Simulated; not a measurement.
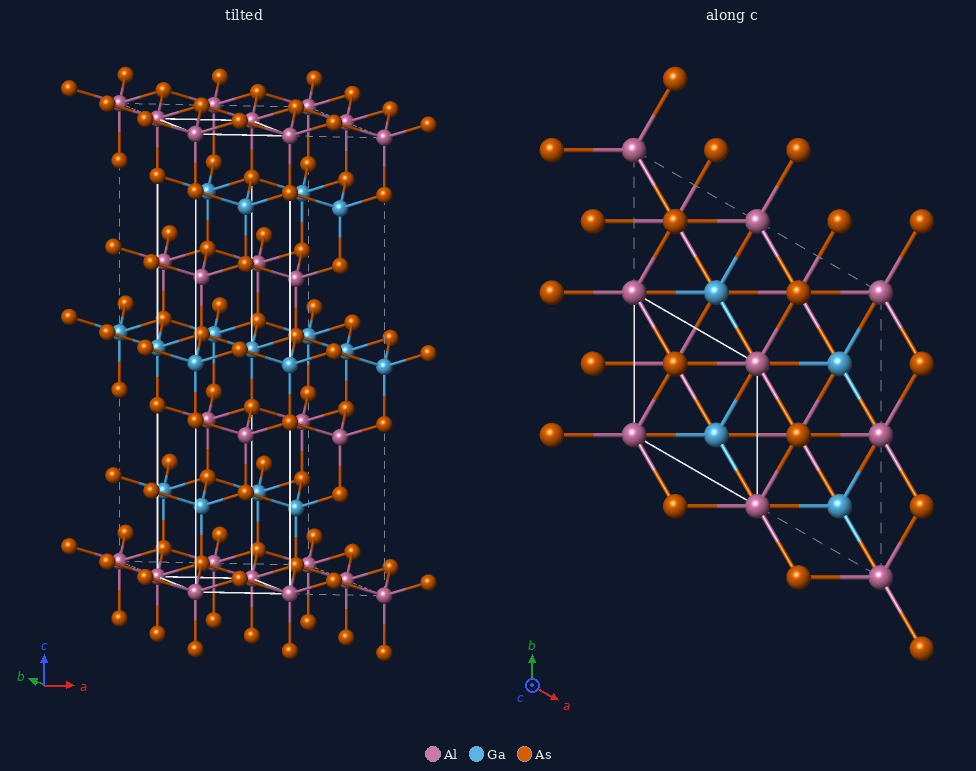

Structure drawing (ball-and-stick), viewed slightly off an axis and along the c axis. 2×2×1 cells are drawn; the solid outline is the conventional unit cell. Some atoms of the next cells are drawn as well.

AlGaAs$_{2}$, space group R3m (No. 160), a = 4.06 Å, b = 4.06 Å, c = 19.87 Å, α = 90.00°, β = 90.00°, γ = 120.00°.

The calculation used an electronic-structure code, DFT PBE, scalar-relativistic, plane waves, PAW, with 420 eV cutoff, k-points about 0.15 Å⁻¹ apart, no spin polarisation.

### Metal or not?

A semiconductor at this level, with a gap of 0.68 eV on the k-mesh (the true edges may lie between mesh points, so the gap can be somewhat smaller).

### Under what pressure is the structure?

The computed pressure is 0.0 GPa, close to zero.

The model was built from a structure listed in the Materials Project. Earlier steps of the study may have refined or changed the cell and positions. An electronic-structure calculation with the program was run on it.

The run behind this (4 atoms in its input, 2 SCF iterations) took 31 s on 2 threads of Intel Xeon 6975P-C (Granite Rapids), with a peak memory of 1.8 GiB. The host was shared, so the time is rough. The program was a development build.
